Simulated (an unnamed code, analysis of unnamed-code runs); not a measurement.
# A defect in a sheet: Rh_Cl (site 2) in monolayer RhCl3, part 2 of 3

Question: what does Rh_Cl (site 2) cost in monolayer RhCl3, which spin state does it take, and where do its states lie against the vacuum level? Model: a cell of 32 host atoms with 1 Cl taken out and 1 Rh put in, with vacuum above and below.

unnamed code; plane-wave PAW DFT, PBEsol and HSE06; supercells relaxed in a periodic cell with vacuum, the primitive cell and the final single points with the Coulomb interaction cut along the normal.

So far. Step 4 (Band edges against the vacuum level): The band edges were searched for over the zone, on the density of this mesh. The valence top lies 6.48 eV and the conduction bottom 4.73 eV below the vacuum level: a gap of 1.75 eV.

### Step 5. Relaxing the neutral defect

Level of this step: plane-wave PAW DFT, PBEsol, fully periodic cell with vacuum; relaxation of a defect in a monolayer at fixed charge, a uniform background where charged (unnamed code).

Atoms start from random displacements, so no symmetry is imposed. The relaxation runs in a plain periodic cell, 17 Å high against 32 Å with the cut-off, with 14 Å between the perfect sheet and its image; that is cheaper, but a defect with a dipole feels the field of its images there. Several total moments are run in turn (0 without spin polarisation, the others held), because an open shell can settle in more than one spin state.

q0.relax_smeared/input.yaml

```yaml
crystal:
  lattice:
    - [11.91672137, -0.00254519, 0.0]
    - [-5.9556175, 10.32176704, 0.0]
    - [0.0, 0.0, 17.0]
  atoms:
    - { symbol: Rh, position: [0.34015466, 0.0068355, 0.5] }
    - { symbol: Rh, position: [0.0068355, 0.34015466, 0.5] }
    - { symbol: Cl, position: [-0.00225379, 0.49774621, 0.57599939] }
    - { symbol: Cl, position: [0.17352731, 0.34937548, 0.57605562] }
    - { symbol: Cl, position: [0.34937548, 0.17352731, 0.57605562] }
    - { symbol: Cl, position: [0.34924396, 0.34924396, 0.42400061] }
    - { symbol: Cl, position: [0.49761468, 0.17346285, 0.42394438] }
    - { symbol: Cl, position: [0.17346285, 0.49761468, 0.42394438] }
    - { symbol: Rh, position: [0.34015466, 0.5068355, 0.5] }
    - { symbol: Rh, position: [0.0068355, 0.84015466, 0.5] }
    - { symbol: Cl, position: [-0.00225379, 0.99774621, 0.57599939] }
    - { symbol: Cl, position: [0.17352731, 0.84937548, 0.57605562] }
    - { symbol: Cl, position: [0.34937548, 0.67352731, 0.57605562] }
    - { symbol: Cl, position: [0.34924396, 0.84924396, 0.42400061] }
    - { symbol: Cl, position: [0.49761468, 0.67346285, 0.42394438] }
    - { symbol: Cl, position: [0.17346285, 0.99761468, 0.42394438] }
    - { symbol: Rh, position: [0.84015466, 0.0068355, 0.5] }
    - { symbol: Rh, position: [0.5068355, 0.34015466, 0.5] }
    - { symbol: Cl, position: [0.49774621, 0.49774621, 0.57599939] }
    - { symbol: Cl, position: [0.67352731, 0.34937548, 0.57605562] }
    - { symbol: Cl, position: [0.84937548, 0.17352731, 0.57605562] }
    - { symbol: Cl, position: [0.84924396, 0.34924396, 0.42400061] }
    - { symbol: Cl, position: [0.99761468, 0.17346285, 0.42394438] }
    - { symbol: Rh, position: [0.67346285, 0.49761468, 0.42394438] }
    - { symbol: Rh, position: [0.84015466, 0.5068355, 0.5] }
    - { symbol: Rh, position: [0.5068355, 0.84015466, 0.5] }
    - { symbol: Cl, position: [0.49774621, 0.99774621, 0.57599939] }
    - { symbol: Cl, position: [0.67352731, 0.84937548, 0.57605562] }
    - { symbol: Cl, position: [0.84937548, 0.67352731, 0.57605562] }
    - { symbol: Cl, position: [0.84924396, 0.84924396, 0.42400061] }
    - { symbol: Cl, position: [0.99761468, 0.67346285, 0.42394438] }
    - { symbol: Cl, position: [0.67346285, 0.99761468, 0.42394438] }
basis:
  ecutwfc: 420
  xc_grid: 2
hamiltonian:
  xc: pbesol
kpoints:
  mp_grid: { grid: [1, 1, 1] }
scf:
  occupations: { method: fermi_dirac, width: 0.01 }
  max_iter: 60
output:
  forces: true
relax:
  f_tol: 0.02
  max_steps: 80
  random_displacement: { amplitude: 0.03, seed: 9899 }
```

Run with:

```bash
$ dft run input.yaml --threads 4 --pin off --max-ram 10362MiB --backend cpu --events-out ev --progress --plain --runs-dir out
```

Numbers of over 12 decimals in the logs are rounded to 6 here.

The log of the run:

```text
[...]
Crystal: 32 atoms, lattice volume = 2090.770 Å³
Basis set: ecut = 420 eV, 40929 PW (Γ), exchange–correlation on 160×160×240 points (8 copies of the dense FFT grid, shifted against one another)
Bands: 189, of which v1, the nominal top of the filled ones, is band 157 counted from 1 (156 counted from 0)
Symmetry: 1 space group operations
k-points: 1
[...]
SCF iter   1: F=—  HF=-81463.088018 eV  |F-HF|=—  |Δ(HF+E_count)|=         —  Δρ=1.03e-2  dr2=1.02e0  ethr=1.77e-3  ⟨swp⟩=7.0  Hψ=821  notcnv=0  defer=15
[...]
SCF iter  16: F=-81462.875555 eV  HF=-81462.875550 eV  |F-HF|=4.52e-6  |Δ(HF+E_count)|=   1.03e-5  Δρ=1.35e-5  dr2=4.62e-6  ethr=3.18e-9  ⟨swp⟩=3.0  Hψ=527  notcnv=0
SCF 1 converged in 16 iterations: F = -81462.875555 eV  dr2 = 4.62e-6
[...]
relax step   1: F+E_penalty+E_count = -81462.87555467 eV  Δ(F+E_penalty+E_count) = +0.000e0 eV  max|allowed force component| = 1.053e0 eV/Å  Δτ_max = 0.0000 Å  (16 SCF iters, dr2 threshold 1.00e-5 eV, accepted)
[...]
relax step   2: F+E_penalty+E_count = -81463.24163183 eV  Δ(F+E_penalty+E_count) = -3.661e-1 eV  max|allowed force component| = 8.506e-1 eV/Å  Δτ_max = 0.1914 Å  (10 SCF iters, dr2 threshold 6.94e-5 eV, accepted)
relax step   3: F+E_penalty+E_count = -81463.37021254 eV  Δ(F+E_penalty+E_count) = -1.286e-1 eV  max|allowed force component| = 3.004e-1 eV/Å  Δτ_max = 0.1089 Å  (12 SCF iters, dr2 threshold 4.52e-5 eV, accepted)
relax step   4: F+E_penalty+E_count = -81463.41691218 eV  Δ(F+E_penalty+E_count) = -4.670e-2 eV  max|allowed force component| = 1.652e-1 eV/Å  Δτ_max = 0.2000 Å  (14 SCF iters, dr2 threshold 1.13e-5 eV, accepted)
relax step   5: F+E_penalty+E_count = -81463.43918314 eV  Δ(F+E_penalty+E_count) = -2.227e-2 eV  max|allowed force component| = 6.798e-2 eV/Å  Δτ_max = 0.2000 Å  (15 SCF iters, dr2 threshold 3.41e-6 eV, accepted)
relax step   6: F+E_penalty+E_count = -81463.45520084 eV  Δ(F+E_penalty+E_count) = -1.602e-2 eV  max|allowed force component| = 2.165e-1 eV/Å  Δτ_max = 0.2000 Å  (15 SCF iters, dr2 threshold 7.82e-7 eV, accepted)
relax step   7: F+E_penalty+E_count = -81463.48446167 eV  Δ(F+E_penalty+E_count) = -2.926e-2 eV  max|allowed force component| = 2.328e-1 eV/Å  Δτ_max = 0.1929 Å  (16 SCF iters, dr2 threshold 7.94e-6 eV, accepted)
relax step   8: F+E_penalty+E_count = -81463.54119770 eV  Δ(F+E_penalty+E_count) = -5.674e-2 eV  max|allowed force component| = 2.324e-1 eV/Å  Δτ_max = 0.1948 Å  (13 SCF iters, dr2 threshold 5.42e-5 eV, accepted)
relax step   9: F+E_penalty+E_count = -81463.57227877 eV  Δ(F+E_penalty+E_count) = -3.108e-2 eV  max|allowed force component| = 3.118e-1 eV/Å  Δτ_max = 0.1655 Å  (9 SCF iters, dr2 threshold 5.38e-5 eV, accepted)
relax step  10: F+E_penalty+E_count = -81463.56932524 eV  Δ(F+E_penalty+E_count) = +2.954e-3 eV  max|allowed force component| = 5.653e-1 eV/Å  Δτ_max = 0.1771 Å  (8 SCF iters, dr2 threshold 9.69e-5 eV, rejected (line search))
relax step  11: F+E_penalty+E_count = -81463.61570039 eV  Δ(F+E_penalty+E_count) = -4.342e-2 eV  max|allowed force component| = 1.711e-1 eV/Å  Δτ_max = 0.0885 Å  (14 SCF iters, accepted)
relax step  12: F+E_penalty+E_count = -81463.63409146 eV  Δ(F+E_penalty+E_count) = -1.839e-2 eV  max|allowed force component| = 1.690e-1 eV/Å  Δτ_max = 0.0761 Å  (10 SCF iters, dr2 threshold 8.81e-6 eV, accepted)
relax step  13: F+E_penalty+E_count = -81463.68080663 eV  Δ(F+E_penalty+E_count) = -4.672e-2 eV  max|allowed force component| = 3.069e-1 eV/Å  Δτ_max = 0.1264 Å  (11 SCF iters, dr2 threshold 8.60e-6 eV, accepted)
relax step  14: F+E_penalty+E_count = -81463.78969863 eV  Δ(F+E_penalty+E_count) = -1.089e-1 eV  max|allowed force component| = 4.459e-1 eV/Å  Δτ_max = 0.1261 Å  (8 SCF iters, dr2 threshold 9.19e-5 eV, accepted)
relax step  15: F+E_penalty+E_count = -81463.82211454 eV  Δ(F+E_penalty+E_count) = -3.242e-2 eV  max|allowed force component| = 8.703e-1 eV/Å  Δτ_max = 0.1948 Å  (8 SCF iters, dr2 threshold 1.00e-4 eV, accepted)
relax step  16: F+E_penalty+E_count = -81463.90468086 eV  Δ(F+E_penalty+E_count) = -8.257e-2 eV  max|allowed force component| = 1.487e-1 eV/Å  Δτ_max = 0.1400 Å  (8 SCF iters, dr2 threshold 1.00e-4 eV, accepted)
relax step  17: F+E_penalty+E_count = -81463.76148782 eV  Δ(F+E_penalty+E_count) = +1.432e-1 eV  max|allowed force component| = 6.085e-1 eV/Å  Δτ_max = 0.1917 Å  (11 SCF iters, dr2 threshold 1.38e-6 eV, rejected (line search))
relax step  18: F+E_penalty+E_count = -81463.91580858 eV  Δ(F+E_penalty+E_count) = -1.113e-2 eV  max|allowed force component| = 6.875e-2 eV/Å  Δτ_max = 0.0511 Å  (12 SCF iters, accepted)
relax step  19: F+E_penalty+E_count = -81463.91846089 eV  Δ(F+E_penalty+E_count) = -2.652e-3 eV  max|allowed force component| = 8.624e-2 eV/Å  Δτ_max = 0.0343 Å  (10 SCF iters, accepted)
relax step  20: F+E_penalty+E_count = -81463.91918876 eV  Δ(F+E_penalty+E_count) = -7.279e-4 eV  max|allowed force component| = 1.800e-2 eV/Å  Δτ_max = 0.0091 Å  (7 SCF iters, dr2 threshold 1.59e-6 eV, accepted)
[...]
relax step  21: F+E_penalty+E_count = -81463.91918901 eV  Δ(F+E_penalty+E_count) = -2.476e-7 eV  max|allowed force component| = 1.807e-2 eV/Å  Δτ_max = 0.0000 Å  (5 SCF iters, accepted)
SCF converged after 5 iterations
Free energy (F): -81463.919189 eV
[...]
Internal energy: -81463.919189 eV  (E = F + TS)
E sigma→0 (E₀):  -81463.919189 eV
Fermi energy:    -1.476144 eV
[...]
--- Forces (eV/Å), atoms counted from 1 ---
  atom   1  Rh    -0.00224278     0.00080324     0.00316262
  atom   2  Rh     0.00073748    -0.00093062    -0.00346393
  atom   3  Cl    -0.00505146    -0.00175223     0.00346680
  atom   4  Cl    -0.00443058    -0.00231177     0.00153578
  atom   5  Cl    -0.00130453     0.00249634    -0.00505673
  atom   6  Cl     0.00163712     0.00766341     0.00442059
  atom   7  Cl    -0.00079063     0.00219119     0.00221295
  atom   8  Cl    -0.00000573    -0.00327391    -0.00158482
  atom   9  Rh     0.00918932     0.00118757    -0.00023107
  atom  10  Rh    -0.00033555    -0.00235598    -0.00073618
  atom  11  Cl     0.00122821     0.00245697    -0.00004210
  atom  12  Cl    -0.00119232     0.00019331    -0.00081876
  atom  13  Cl     0.00107872     0.00106130     0.00119016
  atom  14  Cl     0.00020542    -0.00054840     0.00080430
  atom  15  Cl    -0.00410702    -0.00346656    -0.00085020
  atom  16  Cl    -0.00108979     0.00410191     0.00059467
  atom  17  Rh    -0.00044855    -0.00494281     0.00208971
  atom  18  Rh     0.00259419    -0.00248779    -0.00215712
  atom  19  Cl    -0.00980002    -0.00460369    -0.00240885
  atom  20  Cl    -0.00187692     0.00774457    -0.00648825
  atom  21  Cl    -0.00057623     0.00064109     0.00037455
  atom  22  Cl    -0.00014738    -0.00051909     0.00189738
  atom  23  Cl     0.00156266     0.00038508     0.00132493
  atom  24  Rh     0.01807059    -0.00565956     0.00809618
  atom  25  Rh    -0.00075395     0.00372899    -0.00808747
  atom  26  Rh     0.00083060    -0.00102754     0.00052194
  atom  27  Cl    -0.00082659    -0.00058833    -0.00046797
  atom  28  Cl    -0.00233299     0.00191666     0.00093192
  atom  29  Cl    -0.00154839     0.00219593     0.00144839
  atom  30  Cl     0.00428835    -0.00320565    -0.00084687
  atom  31  Cl    -0.00212632    -0.00141252    -0.00002316
  atom  32  Cl    -0.00044778     0.00028323    -0.00077335
  max |Σ_I F_I| component: 3.61e-5 eV/Å
--- Relaxed structure (21 steps of the walk, 19 accepted, 0 SCFs on fresh bases) ---
  F+E_penalty+E_count = -81463.91918901 eV   max|allowed force component| = 1.807e-2 eV/Å
  atoms:
    - { symbol: Rh, position: [0.341038, 0.003760, 0.496933] }
    - { symbol: Rh, position: [0.003695, 0.335123, 0.498200] }
    - { symbol: Cl, position: [0.002632, 0.487645, 0.580379] }
    - { symbol: Cl, position: [0.180671, 0.345954, 0.566701] }
    - { symbol: Cl, position: [0.341975, 0.158610, 0.577777] }
    - { symbol: Cl, position: [0.355498, 0.350676, 0.416128] }
    - { symbol: Cl, position: [0.498075, 0.176125, 0.424167] }
    - { symbol: Cl, position: [0.167670, 0.491367, 0.420278] }
    - { symbol: Rh, position: [0.343725, 0.508121, 0.490455] }
    - { symbol: Rh, position: [0.008984, 0.837774, 0.506530] }
    - { symbol: Cl, position: [-0.003227, 0.997073, 0.578415] }
    - { symbol: Cl, position: [0.179852, 0.846163, 0.575850] }
    - { symbol: Cl, position: [0.347512, 0.670853, 0.567928] }
    - { symbol: Cl, position: [0.353495, 0.850668, 0.416755] }
    - { symbol: Cl, position: [0.499834, 0.674352, 0.412210] }
    - { symbol: Cl, position: [0.168667, 0.990834, 0.424105] }
    - { symbol: Rh, position: [0.836765, -0.001762, 0.500225] }
    - { symbol: Rh, position: [0.503827, 0.341645, 0.501155] }
    - { symbol: Cl, position: [0.532362, 0.526340, 0.554373] }
    - { symbol: Cl, position: [0.663823, 0.355289, 0.583242] }
    - { symbol: Cl, position: [0.849478, 0.167636, 0.573928] }
    - { symbol: Cl, position: [0.837274, 0.351484, 0.433462] }
    - { symbol: Cl, position: [0.990474, 0.164614, 0.421003] }
    - { symbol: Rh, position: [0.672578, 0.580472, 0.456165] }
    - { symbol: Rh, position: [0.834439, 0.512474, 0.514199] }
    - { symbol: Rh, position: [0.507544, 0.838377, 0.494241] }
    - { symbol: Cl, position: [0.500288, 0.995003, 0.570882] }
    - { symbol: Cl, position: [0.668142, 0.845526, 0.576515] }
    - { symbol: Cl, position: [0.866752, 0.680919, 0.594403] }
    - { symbol: Cl, position: [0.833597, 0.818890, 0.433037] }
    - { symbol: Cl, position: [0.990493, 0.667438, 0.431683] }
    - { symbol: Cl, position: [0.676652, 0.995491, 0.420789] }
```

Run time: 3.6 min. Hardware: 4 threads of Arm Neoverse V1, shared host; peak memory 1.6 GiB.

In the next tables energies count from the displaced start, and moves from the positions in the input.

Relaxation path:

```csv
step,energy less that of the first step (eV),largest force component (eV/Å)
1,0.0000,1.0534
2,-0.3661,0.8506
3,-0.4947,0.3004
4,-0.5414,0.1652
5,-0.5636,0.0680
6,-0.5796,0.2165
7,-0.6089,0.2328
8,-0.6656,0.2324
9,-0.6967,0.3118
10,-0.6938,0.5653
11,-0.7401,0.1711
12,-0.7585,0.1690
13,-0.8053,0.3069
14,-0.9141,0.4459
15,-0.9466,0.8703
16,-1.0291,0.1487
17,-0.8859,0.6085
18,-1.0403,0.0688
19,-1.0429,0.0862
20,-1.0436,0.0180
21,-1.0436,0.0181
```

Relaxation steps 10, 17 were tried and not accepted.

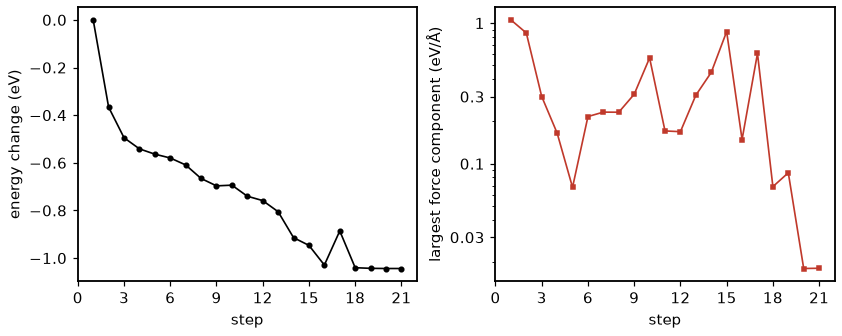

Energy and largest force along the relaxation.

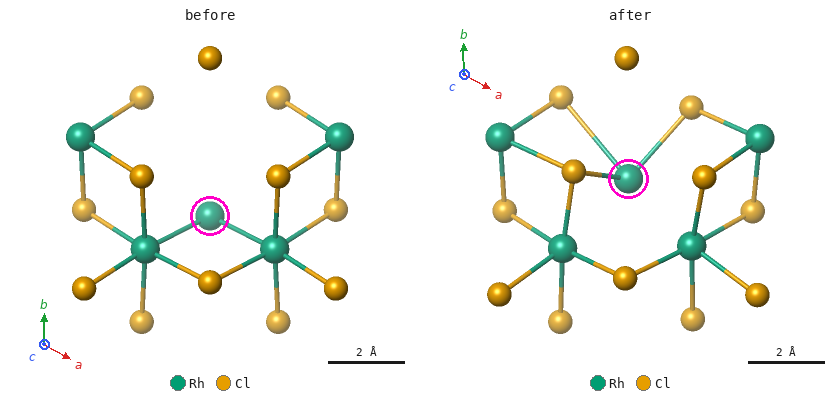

Before and after: the atoms that start within 5 Å of the centre. Rh24, which moves most, is ringed if it is among them. Bonds to atoms that aren't drawn are left out.

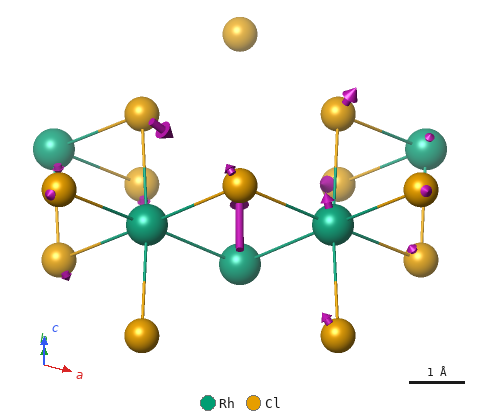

Displacements in the relaxation from the typed sites near the centre, exaggerated, the mean shift taken out; the longest in the cell stands for 1.13 Å. Bonds to atoms that aren't drawn are left out.

The atoms that moved most (Å, from the sites as typed, ahead of the random displacement, the mean shift of all atoms taken out):

```
atom      dx      dy      dz  length
Rh24  -0.503   0.851   0.541   1.127
Cl19   0.244   0.291  -0.374   0.533
Cl29   0.164   0.072   0.305   0.354
Cl30  -0.004  -0.317   0.147   0.350
Rh25  -0.100   0.054   0.235   0.261
Cl22  -0.155   0.019   0.154   0.219
Cl15   0.023   0.005  -0.206   0.207
 Cl4   0.107  -0.040  -0.165   0.201
```

Final coordinates:

```xyz
32
Lattice="11.9167 -0.0025 0.0000 -5.9556 10.3218 0.0000 0.0000 0.0000 17.0000" Properties=species:S:1:pos:R:3
Rh    4.0417    0.0379    8.4479
Rh   -1.9518    3.4590    8.4694
Cl   -2.8729    5.0333    9.8664
Cl    0.0926    3.5704    9.6339
Cl    3.1306    1.6363    9.8222
Cl    2.1479    3.6187    7.0742
Cl    4.8865    1.8167    7.2108
Cl   -0.9283    5.0714    7.1447
Rh    1.0699    5.2438    8.3377
Rh   -4.8824    8.6473    8.6110
Cl   -5.9766   10.2916    9.8331
Cl   -2.8962    8.7334    9.7894
Cl    0.1459    6.9235    9.6548
Cl   -0.8538    8.7795    7.0848
Cl    1.9402    6.9592    7.0076
Cl   -3.8911   10.2267    7.2098
Rh    9.9820   -0.0203    8.5038
Rh    3.9693    3.5251    8.5196
Cl    3.2093    5.4314    9.4243
Cl    5.7946    3.6655    9.9151
Cl    9.1246    1.7281    9.7568
Cl    7.8843    3.6258    7.3689
Cl   10.8228    1.6966    7.1571
Rh    4.5579    5.9898    7.7548
Rh    6.8917    5.2875    8.7414
Rh    1.0552    8.6522    8.4021
Cl    0.0359   10.2689    9.7050
Cl    2.9264    8.7256    9.8008
Cl    6.2736    7.0261   10.1049
Cl    5.0568    8.4503    7.3616
Cl    7.8284    6.8866    7.3386
Cl    2.1347   10.2735    7.1534
```

Neighbours of the ideal centre at the end:

```csv
atom,distance (Å)
Rh24,1.134
Rh18,2.347
Rh25,2.393
Cl19,2.905
Cl20,3.167
Cl22,3.204
Cl31,3.277
Cl6,3.287
Cl30,3.319
Cl7,3.323
```

All neutral relaxations:

```
moment (μB)  filling        outcome  structures computed  largest displacement from the input (Å)  added thickness (Å)     time
          0    fixed  not converged                    -                                        -                    -     38 s
          0  smeared      converged                   21                                     1.13                 0.51  3.6 min
          2  smeared      converged                   11                                     1.03                 0.20  4.9 min
```

With the common shift of the atoms taken out, the largest displacement is 1.13 Å, and the sheet with its defect is 0.51 Å thicker than the perfect one.

(Continued in part 3 of 3.)

[Logs are printed without paths, hosts, clocks, repeated set-up lines and the standing remarks that a program may print on its own settings, such as how far it seeks lower states.]

[Hosts, paths, dates, database ids (printed as entryN), source tags and the programs' standing remarks are cut or masked in the printed files.]

[Maps of the electrostatic potential energy from the unnamed code leave out the sawtooth potential of an applied field or a dipole correction, so their vacuum need not be flat.]
